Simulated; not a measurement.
System: Cu$_{3}$Sn.

The calculation's input:

```
crystal:
  lattice:
    - [5.588877616, 0.0, 0.0]
    - [-2.794438808, 4.8401099941, 0.0]
    - [0.0, 0.0, 4.5286675323]
  atoms:
    - { symbol: Cu, position: [0.1552867446, 0.8447132554, 0.75] }
    - { symbol: Cu, position: [0.3105734891, 0.1552867446, 0.25] }
    - { symbol: Cu, position: [0.8447132554, 0.6894265109, 0.25] }
    - { symbol: Cu, position: [0.1552867446, 0.3105734891, 0.75] }
    - { symbol: Cu, position: [0.6894265109, 0.8447132554, 0.75] }
    - { symbol: Cu, position: [0.8447132554, 0.1552867446, 0.25] }
    - { symbol: Sn, position: [0.3333333333, 0.6666666667, 0.25] }
    - { symbol: Sn, position: [0.6666666667, 0.3333333333, 0.75] }
basis:
  ecutwfc: 520.0
kpoints:
  mp_grid: { grid: [9, 9, 10] }
hamiltonian:
  xc: pbe
  pseudopotentials: { kind: paw, paw: { folder: soft_1 } }
scf:
  occupations: { method: gaussian, width: 0.15 }
output:
  forces: true
  stress: true
  eigenvalues: true
  write_density: true
  write_potential: true
  elf: true
  volumetric_format: npy
```

Command:

```sh
dft run input.yaml --threads 4 --pin off --max-ram 8192MiB --backend cpu --events-out ev --progress --plain --runs-dir out
```

Below, planes, directions and counts refer to the conventional cell (a = 5.59 Å, b = 5.59 Å, c = 4.53 Å, α = 90.00°, β = 90.00°, γ = 120.00°).

Space group P6₃/mmc; a point of a scan over the structure, not its minimum; a structure from a database of computed crystals, not necessarily the ambient phase; computed pressure about −5 GPa in this cell; computed without spin polarisation; PAW files of the earlier set (soft_1).

Level of theory: DFT PBE, scalar-relativistic, plane waves, PAW.

**Predict the valence pseudo-density and electron localisation function between the atoms.**

Cu–Sn (2.80 Å): ρ at the midpoint is about 0.25 e/Å³; the ELF is about 0.35 at the midpoint.

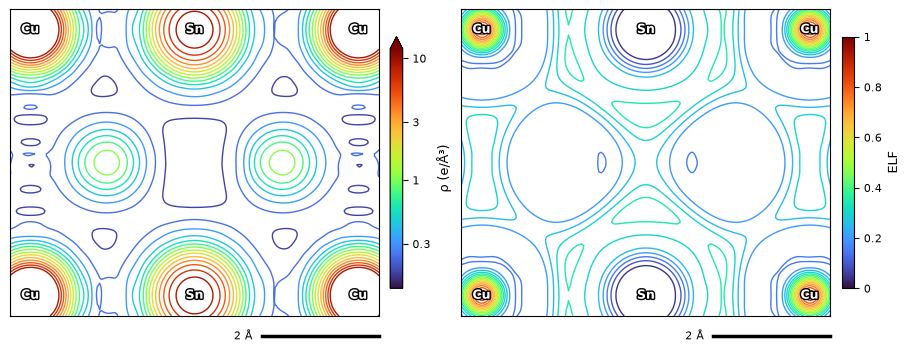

Computed valence pseudo-density and electron localisation function on the (100) plane of the conventional cell, in this order. Atoms just off the plane (Cu, 0.8 Å away) can leave unmarked features too.

The density is the valence pseudo-density of a PAW calculation; it isn't the true density close to the nuclei.

Time and hardware: the PBE single point behind this (8 atoms in its input) took 6.1 s of wall time on 4 threads of AMD EPYC 9R45 (Zen 5), with a peak memory of 1.1 GiB. The host was shared with other jobs. The program was a development build.
